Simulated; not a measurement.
## Run report: Al31C3N30, geometry relaxation (part 1 of 5)

Al31C3N30 (defect cell, 64 atoms in the cell), computed with DFT PBE, scalar-relativistic, plane waves, PAW, spin-polarised.

The structure derives from an entry of the Crystallography Open Database.

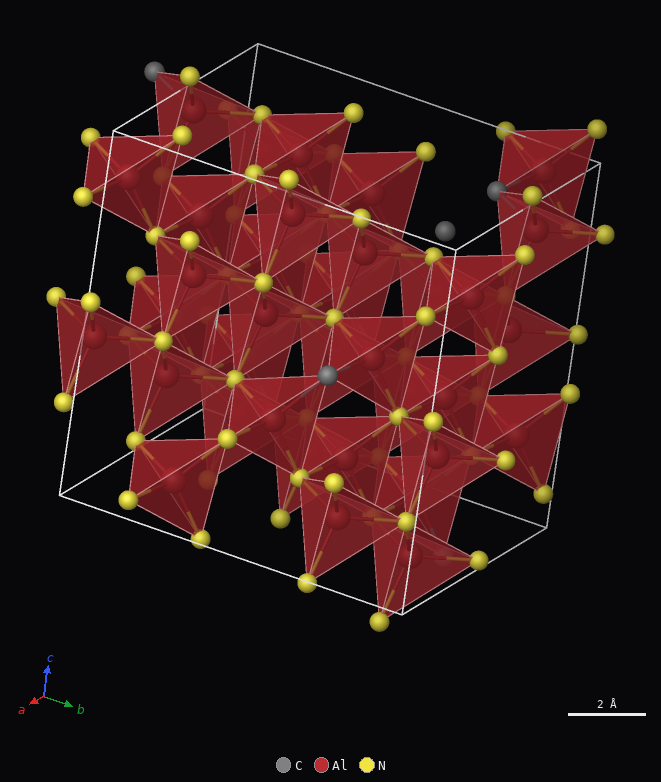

Fig. 1: The structure as given in the input (polyhedral view of the cell of the calculation, seen slightly off an axis; polyhedra are completed across the faces of the cell).

The input:
```yaml
crystal:
  lattice:
    - [-6.2604911358, -5.4217443637, -5.0179604228]
    - [6.2604911358, 5.4217443637, -5.0179604228]
    - [6.2604911358, -5.4217443637, 5.0179604228]
  atoms:
    - { symbol: C, position: [0.0776656114, 0.6254699064, 0.7093606179], spin: 0.2 }
    - { symbol: Al, position: [0.8337190102, 0.5003856769, 0.3333333333] }
    - { symbol: Al, position: [0.0837190102, 0.8753856769, 0.9583333333] }
    - { symbol: Al, position: [0.8337190102, 0.7503856769, 0.5833333333] }
    - { symbol: Al, position: [0.0837190102, 0.1253856769, 0.2083333333] }
    - { symbol: Al, position: [0.5837190102, 0.6253856769, 0.2083333333] }
    - { symbol: Al, position: [0.8337190102, 0.0003856769, 0.8333333333] }
    - { symbol: Al, position: [0.3337190102, 0.5003856769, 0.8333333333] }
    - { symbol: Al, position: [0.0837190102, 0.3753856769, 0.4583333333] }
    - { symbol: Al, position: [0.5837190102, 0.8753856769, 0.4583333333] }
    - { symbol: Al, position: [0.8337190102, 0.2503856769, 0.0833333333] }
    - { symbol: Al, position: [0.3337190102, 0.7503856769, 0.0833333333] }
    - { symbol: Al, position: [0.5837190102, 0.1253856769, 0.7083333333] }
    - { symbol: Al, position: [0.3337190102, 0.0003856769, 0.3333333333] }
    - { symbol: Al, position: [0.5837190102, 0.3753856769, 0.9583333333] }
    - { symbol: Al, position: [0.3337190102, 0.2503856769, 0.5833333333] }
    - { symbol: Al, position: [0.4170523436, 0.0003856769, 0.9166666667] }
    - { symbol: Al, position: [0.1670523436, 0.8753856769, 0.5416666667] }
    - { symbol: Al, position: [0.4170523436, 0.2503856769, 0.1666666667] }
    - { symbol: Al, position: [0.1670523436, 0.1253856769, 0.7916666667] }
    - { symbol: Al, position: [0.4170523436, 0.5003856769, 0.4166666667] }
    - { symbol: Al, position: [0.9170523436, 0.0003856769, 0.4166666667] }
    - { symbol: Al, position: [0.1670523436, 0.3753856769, 0.0416666667] }
    - { symbol: Al, position: [0.6670523436, 0.8753856769, 0.0416666667] }
    - { symbol: Al, position: [0.4170523436, 0.7503856769, 0.6666666667] }
    - { symbol: Al, position: [0.9170523436, 0.2503856769, 0.6666666667] }
    - { symbol: Al, position: [0.1670523436, 0.6253856769, 0.2916666667] }
    - { symbol: Al, position: [0.6670523436, 0.1253856769, 0.2916666667] }
    - { symbol: Al, position: [0.9170523436, 0.5003856769, 0.9166666667] }
    - { symbol: Al, position: [0.6670523436, 0.3753856769, 0.5416666667] }
    - { symbol: Al, position: [0.9170523436, 0.7503856769, 0.1666666667] }
    - { symbol: Al, position: [0.6670523436, 0.6253856769, 0.7916666667] }
    - { symbol: "N", position: [0.3929476564, 0.9346143231, 0.7083333333] }
    - { symbol: "N", position: [0.1429476564, 0.8096143231, 0.3333333333] }
    - { symbol: "N", position: [0.3929476564, 0.1846143231, 0.9583333333] }
    - { symbol: "N", position: [0.1429476564, 0.0596143231, 0.5833333333] }
    - { symbol: "N", position: [0.3929476564, 0.4346143231, 0.2083333333] }
    - { symbol: "N", position: [0.8929476564, 0.9346143231, 0.2083333333] }
    - { symbol: "N", position: [0.1429476564, 0.3096143231, 0.8333333333] }
    - { symbol: "N", position: [0.6429476564, 0.8096143231, 0.8333333333] }
    - { symbol: "N", position: [0.3929476564, 0.6846143231, 0.4583333333] }
    - { symbol: "N", position: [0.8929476564, 0.1846143231, 0.4583333333] }
    - { symbol: "N", position: [0.1429476564, 0.5596143231, 0.0833333333] }
    - { symbol: "N", position: [0.6429476564, 0.0596143231, 0.0833333333] }
    - { symbol: "N", position: [0.8950961015, 0.4397358284, 0.7024676757], spin: 0.2 }
    - { symbol: "N", position: [0.6429476564, 0.3096143231, 0.3333333333] }
    - { symbol: "N", position: [0.8929476564, 0.6846143231, 0.9583333333] }
    - { symbol: "N", position: [0.6429476564, 0.5596143231, 0.5833333333] }
    - { symbol: C, position: [0.2291399601, 0.8083162836, 0.9148266823], spin: 0.2 }
    - { symbol: C, position: [0.9847517968, 0.6905798141, 0.5509875797], spin: 0.2 }
    - { symbol: "N", position: [0.2262809898, 0.0596143231, 0.1666666667] }
    - { symbol: "N", position: [0.9762809898, 0.9346143231, 0.7916666667] }
    - { symbol: "N", position: [0.2262809898, 0.3096143231, 0.4166666667] }
    - { symbol: "N", position: [0.7262809898, 0.8096143231, 0.4166666667] }
    - { symbol: "N", position: [0.9762809898, 0.1846143231, 0.0416666667] }
    - { symbol: "N", position: [0.4762809898, 0.6846143231, 0.0416666667] }
    - { symbol: "N", position: [0.224511609, 0.5577761662, 0.670365965], spin: 0.2 }
    - { symbol: "N", position: [0.7262809898, 0.0596143231, 0.6666666667] }
    - { symbol: "N", position: [0.9762809898, 0.4346143231, 0.2916666667] }
    - { symbol: "N", position: [0.4762809898, 0.9346143231, 0.2916666667] }
    - { symbol: "N", position: [0.7262809898, 0.3096143231, 0.9166666667] }
    - { symbol: "N", position: [0.4762809898, 0.1846143231, 0.5416666667] }
    - { symbol: "N", position: [0.7262809898, 0.5596143231, 0.1666666667] }
    - { symbol: "N", position: [0.4762809898, 0.4346143231, 0.7916666667] }
  host:
    lattice:
      - [3.1302455679, 0.0, 0.0]
      - [-1.5651227839, 2.7108721819, 0.0]
      - [0.0, 0.0, 5.0179604228]
    atoms:
      - { symbol: Al, position: [0.3333333333, 0.6666666667, -0.0007713538] }
      - { symbol: Al, position: [0.6666666667, 0.3333333333, 0.4992286462] }
      - { symbol: "N", position: [0.3333333333, 0.6666666667, 0.3807713538] }
      - { symbol: "N", position: [0.6666666667, 0.3333333333, 0.8807713538] }
basis:
  ecutwfc: 420
  xc_grid: 2
kpoints:
  mp_grid: { grid: [2, 2, 2], shift: [0.5, 0.5, 0.5] }
hamiltonian:
  xc: pbe
scf:
  occupations: { method: gaussian, width: 0.01 }
output:
  forces: true
  stress: false
  eigenvalues: true
  populations: true
  charged_corrections:
    defect_position: [0.08371901, 0.62538568, 0.70833333]
    epsilon: [[8.2943, 0.0, 0.0], [0.0, 8.2943, 0.0], [0.0, 0.0, 9.8378]]
  write_density: true
  write_potential: true
  elf: true
  volumetric_format: npy
magnetization:
  spin_polarized: true
relax:
  adjacent_minimum: "off"
  f_tol: 0.025
  max_steps: 60
```

Run on 8 threads of Arm Neoverse N1, 98 GiB of memory available, shared host.

Launched with:
```bash
dft run input.yaml --threads 8 --pin off --max-ram 22528MiB --backend cpu --events-out ev --progress --plain --runs-dir out
```

The program's output:
```
Engine: dft, aarch64-unknown-linux-gnu
Pseudopotentials: kind: paw
Pseudopotential: C, paw, valence charge 4, recommended cutoff 420 eV (normal), C.paw
Pseudopotential: Al, paw, valence charge 3, recommended cutoff 420 eV (normal), Al.paw
Pseudopotential: N, paw, valence charge 5, recommended cutoff 420 eV (normal), N.paw
Functional definition: PBE
  parameter kappa = 0.804
  parameter beta = 0.06672455060314922
  exchange = pbe_x(kappa = kappa, mu = beta*pi^2/3)
  correlation = pbe_c(beta = beta)
Crystal: 64 atoms, lattice volume = 681.294 Å³
Basis set: ecut = 420 eV, 13335 PW (Γ), exchange–correlation on 144×144×144 points (8 copies of the dense FFT grid, shifted against one another)
Bands: 192, of which v1, the nominal top of the filled ones, is band 128 counted from 1 (127 counted from 0)
Symmetry: 1 space group operations
Space group: P1 (ITA 1), of the structure as read, at distance tolerance 8.8e-5 Å
Magnetic group: BNS 1.1 (UNI 1), of the structure as read, at distance tolerance 8.8e-5 Å
k-points: 4 of 8 (time reversal used)
Non-local potential: C, projectors of the file, l = 0: 2, l = 1: 2, l = 2: 1
Non-local potential: Al, projectors of the file, l = 0: 2, l = 1: 2, l = 2: 1
Non-local potential: N, projectors of the file, l = 0: 2, l = 1: 2, l = 2: 1
PAW form: soft (Blöchl's): semilocal exchange-correlation on the pseudo side does not see the compensation charge
PAW one-centre angular grid: C, 110 points (default); XC on 64 Gauss nodes
PAW one-centre angular grid: Al, 110 points (default); XC on 64 Gauss nodes
PAW one-centre angular grid: N, 110 points (default); XC on 64 Gauss nodes
Initial density: superposition of atomic densities (chi_scale 0.1, normalization cell, long waves kept (reshape's long-wave potential 0.25 eV rms))
Starting moments: Σ|m| = 1 μB on 5 of 64 sites
Initial wavefunctions: pseudopotential atomic-orbital guess
Functional: x = pbe(κ = 0.804, μ = 0.2195149727645171), c = pbe(β = 0.06672455060314922)
SCF iter   1: F=—  HF=-29054.056293 eV  |F-HF|=—  |Δ(HF+E_count)|=         —  Δρ=6.80e-2 (↑6.80e-2 ↓6.80e-2)  dr2=1.64e2  dr2_m=1.10e-1  M=1.000 μB ∫|m|=1.047 μB  β_m=0.30  ethr=3.10e-3  ⟨swp⟩=6.0  Hψ=6073  notcnv=0  defer=264
preconditioner: auto → Resta (q_TF=auto, 2.316 Å⁻¹)  ε∞=3.7  [insulator: Δε(μ)=0.085 eV  Ē_g=13.779 eV  σ=0.010 eV  W_gap=1.00  n_scr=148 (ndim 8)  ℏωp=22.7 eV  f_vac=0.000  D(μ)=0.00/eV (n_scr^D=0)  ε∞_Penn≈3.7]
spin=Collinear: Resta preconditioning applied to the charge; magnetization (m = ρ↑ − ρ↓) channel mixes plain (no charge-response kernel on spin).
SCF iter   2: F=—  HF=-29018.558923 eV  |F-HF|=—  |Δ(HF+E_count)|=    3.55e1  Δρ=3.26e-2 (↑3.26e-2 ↓3.22e-2)  dr2=3.63e1  dr2_m=6.81e-2  M=0.935 μB ∫|m|=0.995 μB  β_m=0.30  ethr=3.10e-3  ⟨swp⟩=3.0  Hψ=2870  notcnv=0  defer=468
SCF iter   3: F=—  HF=-29009.613004 eV  |F-HF|=—  |Δ(HF+E_count)|=    8.95e0  Δρ=1.74e-2 (↑1.68e-2 ↓1.74e-2)  dr2=4.93e0  dr2_m=6.78e-2  M=1.000 μB ∫|m|=1.061 μB  β_m=0.30  ethr=3.10e-3  ⟨swp⟩=2.1  Hψ=2786  notcnv=0  defer=468
SCF iter   4: F=—  HF=-29009.193428 eV  |F-HF|=—  |Δ(HF+E_count)|=   4.20e-1  Δρ=1.21e-2 (↑9.63e-3 ↓1.21e-2)  dr2=2.36e0  dr2_m=1.00e-1  M=1.000 μB ∫|m|=1.076 μB  β_m=0.30  ethr=1.93e-3  ⟨swp⟩=2.5  Hψ=1482  notcnv=0  defer=468
SCF iter   5: F=—  HF=-29009.056322 eV  |F-HF|=—  |Δ(HF+E_count)|=   1.37e-1  Δρ=5.63e-3 (↑4.86e-3 ↓5.63e-3)  dr2=3.79e-1  dr2_m=3.49e-2  M=1.000 μB ∫|m|=1.070 μB  β_m=0.30  ethr=9.24e-4  ⟨swp⟩=2.0  Hψ=1557  notcnv=0  defer=469
SCF iter   6: F=—  HF=-29009.103628 eV  |F-HF|=—  |Δ(HF+E_count)|=   4.73e-2  Δρ=3.24e-3 (↑2.07e-3 ↓3.24e-3)  dr2=1.60e-1  dr2_m=2.44e-2  M=1.000 μB ∫|m|=1.067 μB  β_m=0.30  ethr=1.49e-4  ⟨swp⟩=2.6  Hψ=1610  notcnv=0  defer=469
SCF iter   7: F=—  HF=-29009.122924 eV  |F-HF|=—  |Δ(HF+E_count)|=   1.93e-2  Δρ=2.91e-3 (↑1.41e-3 ↓2.91e-3)  dr2=1.29e-1  dr2_m=1.89e-2  M=1.000 μB ∫|m|=1.071 μB  β_m=0.30  ethr=6.28e-5  ⟨swp⟩=2.8  Hψ=1894  notcnv=0  defer=469
SCF iter   8: F=—  HF=-29009.124294 eV  |F-HF|=—  |Δ(HF+E_count)|=   1.37e-3  Δρ=1.55e-3 (↑1.07e-3 ↓1.55e-3)  dr2=1.25e-2  dr2_m=8.19e-3  M=1.000 μB ∫|m|=1.073 μB  β_m=0.30  ethr=5.06e-5  ⟨swp⟩=2.0  Hψ=1576  notcnv=0  defer=469
Mixer restart at iter 8: flushing history
spin-set hold released at iteration 8 (site moments contracting): the magnetisation degrees of freedom join the quasi-Newton model from the next iteration; the mixer history was flushed
SCF iter   9: F=—  HF=-29009.128676 eV  |F-HF|=—  |Δ(HF+E_count)|=   4.38e-3  Δρ=1.35e-3 (↑8.32e-4 ↓1.35e-3)  dr2=8.49e-3  dr2_m=5.81e-3  M=1.000 μB ∫|m|=1.076 μB  β_m=0.48  ethr=4.91e-6  ⟨swp⟩=2.0  Hψ=2180  notcnv=0  defer=469
SCF iter  10: F=—  HF=-29009.134044 eV  |F-HF|=—  |Δ(HF+E_count)|=   5.37e-3  Δρ=9.36e-4 (↑5.58e-4 ↓9.36e-4)  dr2=1.02e-2  dr2_m=2.44e-3  M=1.000 μB ∫|m|=1.078 μB  β_m=0.46  ethr=3.33e-6  ⟨swp⟩=2.0  Hψ=1894  notcnv=0  defer=469
SCF iter  11: F=—  HF=-29009.137506 eV  |F-HF|=—  |Δ(HF+E_count)|=   3.46e-3  Δρ=2.75e-4 (↑1.21e-4 ↓2.75e-4)  dr2=5.68e-4  dr2_m=1.90e-4  M=1.000 μB ∫|m|=1.083 μB  β_m=0.61  ethr=3.33e-6  ⟨swp⟩=2.0  Hψ=2014  notcnv=0  defer=469
SCF iter  12: F=—  HF=-29009.137746 eV  |F-HF|=—  |Δ(HF+E_count)|=   2.40e-4  Δρ=1.03e-4 (↑4.79e-5 ↓1.03e-4)  dr2=1.51e-4  dr2_m=1.97e-5  M=1.000 μB ∫|m|=1.085 μB  β_m=0.67  ethr=2.23e-7  ⟨swp⟩=2.2  Hψ=1947  notcnv=0  defer=468
SCF iter  13: F=—  HF=-29009.137745 eV  |F-HF|=—  |Δ(HF+E_count)|=   3.04e-7  Δρ=2.79e-5 (↑1.53e-5 ↓2.79e-5)  dr2=1.22e-5  dr2_m=1.71e-6  M=1.000 μB ∫|m|=1.085 μB  β_m=0.69  ethr=6.13e-9  ⟨swp⟩=20.0  Hψ=15261  notcnv=0
SCF iter  14: F=—  HF=-29009.137746 eV  |F-HF|=—  |Δ(HF+E_count)|=   5.03e-7  Δρ=1.14e-5 (↑4.48e-6 ↓1.14e-5)  dr2=1.91e-6  dr2_m=2.37e-7  M=1.000 μB ∫|m|=1.085 μB  β_m=0.71  ethr=4.80e-9  ⟨swp⟩=9.0  Hψ=9580  notcnv=0
SCF iter  15: F=-29009.137746 eV  HF=-29009.137746 eV  |F-HF|=1.13e-7  |Δ(HF+E_count)|=   2.65e-8  Δρ=3.37e-6 (↑2.19e-6 ↓3.37e-6)  dr2=1.88e-7  dr2_m=2.52e-8  M=1.000 μB ∫|m|=1.085 μB  ethr=7.48e-10  ⟨swp⟩=7.5  Hψ=7389  notcnv=0
SCF 1 converged in 15 iterations: F = -29009.137746 eV  dr2 = 1.88e-7
  greatest PAW one-centre occupation: 0.788 electrons in one spin orbital (limit 2), on the N atom at site 45 (counted from 0), in its partial waves of l = 0
relax step   1: F+E_penalty+E_count = -29009.13774575 eV  Δ(F+E_penalty+E_count) = +0.000e0 eV  max|allowed force component| = 4.173e0 eV/Å  Δτ_max = 0.0000 Å  (15 SCF iters, dr2 threshold 1.56e-5 eV, accepted)
Initial density: handed on by an earlier stage of this run
Starting moments: Σ|m| = 1 μB on 5 of 64 sites; this step starts from the density that it was given
Initial wavefunctions: those handed on with the density
iter 1 solved again at ethr=5.33e-4 eV; its pass at ethr=3.10e-3 eV (dr2=1.36e0 eV) is discarded
SCF iter   1: F=—  HF=-29011.389105 eV  |F-HF|=—  |Δ(HF+E_count)|=         —  Δρ=7.17e-3 (↑7.17e-3 ↓6.30e-3)  dr2=1.36e0  dr2_m=1.91e-2  M=1.000 μB ∫|m|=1.102 μB  β_m=0.30  ethr=5.33e-4  ⟨swp⟩=1.0  Hψ=5408  notcnv=0  defer=472
preconditioner: auto → Resta (q_TF=auto, 2.316 Å⁻¹)  ε∞=4.1  [insulator: Δε(μ)=0.375 eV  Ē_g=12.809 eV  σ=0.010 eV  W_gap=1.00  n_scr=148 (ndim 8)  ℏωp=22.7 eV  f_vac=0.000  D(μ)=0.00/eV (n_scr^D=0)  ε∞_Penn≈4.1]
spin=Collinear: Resta preconditioning applied to the charge; magnetization (m = ρ↑ − ρ↓) channel mixes plain (no charge-response kernel on spin).
SCF iter   2: F=—  HF=-29011.161711 eV  |F-HF|=—  |Δ(HF+E_count)|=   2.27e-1  Δρ=4.61e-3 (↑4.61e-3 ↓4.00e-3)  dr2=4.72e-1  dr2_m=9.58e-3  M=1.000 μB ∫|m|=1.098 μB  β_m=0.52  ethr=5.33e-4  ⟨swp⟩=2.0  Hψ=1872  notcnv=0  defer=472
SCF iter   3: F=—  HF=-29011.045869 eV  |F-HF|=—  |Δ(HF+E_count)|=   1.16e-1  Δρ=1.01e-3 (↑1.01e-3 ↓1.01e-3)  dr2=2.51e-2  dr2_m=8.72e-4  M=1.000 μB ∫|m|=1.094 μB  β_m=0.61  ethr=1.85e-4  ⟨swp⟩=3.0  Hψ=1907  notcnv=0  defer=472
SCF iter   4: F=—  HF=-29011.043253 eV  |F-HF|=—  |Δ(HF+E_count)|=   2.62e-3  Δρ=6.47e-4 (↑3.32e-4 ↓6.47e-4)  dr2=9.23e-3  dr2_m=3.69e-4  M=1.000 μB ∫|m|=1.093 μB  β_m=0.55  ethr=9.83e-6  ⟨swp⟩=2.5  Hψ=2364  notcnv=0  defer=472
SCF iter   5: F=—  HF=-29011.042422 eV  |F-HF|=—  |Δ(HF+E_count)|=   8.31e-4  Δρ=1.98e-4 (↑1.51e-4 ↓1.98e-4)  dr2=8.29e-4  dr2_m=1.78e-5  M=1.000 μB ∫|m|=1.094 μB  β_m=0.62  ethr=3.62e-6  ⟨swp⟩=2.6  Hψ=2565  notcnv=0  defer=470
SCF iter   6: F=—  HF=-29011.042411 eV  |F-HF|=—  |Δ(HF+E_count)|=   1.11e-5  Δρ=7.52e-5 (↑6.43e-5 ↓7.52e-5)  dr2=1.29e-4  dr2_m=1.93e-6  M=1.000 μB ∫|m|=1.094 μB  β_m=0.62  ethr=3.25e-7  ⟨swp⟩=2.0  Hψ=1962  notcnv=0  defer=470
SCF iter   7: F=-29011.042410 eV  HF=-29011.042409 eV  |F-HF|=1.38e-6  |Δ(HF+E_count)|=   2.32e-6  Δρ=1.90e-5 (↑1.83e-5 ↓1.90e-5)  dr2=6.76e-6  dr2_m=1.13e-7  M=1.000 μB ∫|m|=1.094 μB  ethr=3.92e-8  ⟨swp⟩=18.5  Hψ=13233  notcnv=0
SCF 2 converged in 7 iterations: F = -29011.042410 eV  dr2 = 6.76e-6
[... from here on the iterations of each SCF are left out, up to the last one ...]
relax step   2: F+E_penalty+E_count = -29011.04241002 eV  Δ(F+E_penalty+E_count) = -1.905e0 eV  max|allowed force component| = 2.936e0 eV/Å  Δτ_max = 0.1927 Å  (7 SCF iters, dr2 threshold 1.00e-4 eV, accepted)
[... from here on the SCF iterations and repeated set-up lines of each step are left out, up to the last step ...]
SCF 3 converged in 7 iterations: F = -29011.796864 eV  dr2 = 2.22e-6
relax step   3: F+E_penalty+E_count = -29011.79686388 eV  Δ(F+E_penalty+E_count) = -7.545e-1 eV  max|allowed force component| = 1.439e0 eV/Å  Δτ_max = 0.1977 Å  (7 SCF iters, dr2 threshold 1.00e-4 eV, accepted)
SCF 4 converged in 6 iterations: F = -29011.904688 eV  dr2 = 5.12e-6
```

The PBE relaxation behind this (64 atoms in its input) took 7.9 min on 8 threads of Arm Neoverse N1. The machine was shared, so the time is rough. The program was a development build.
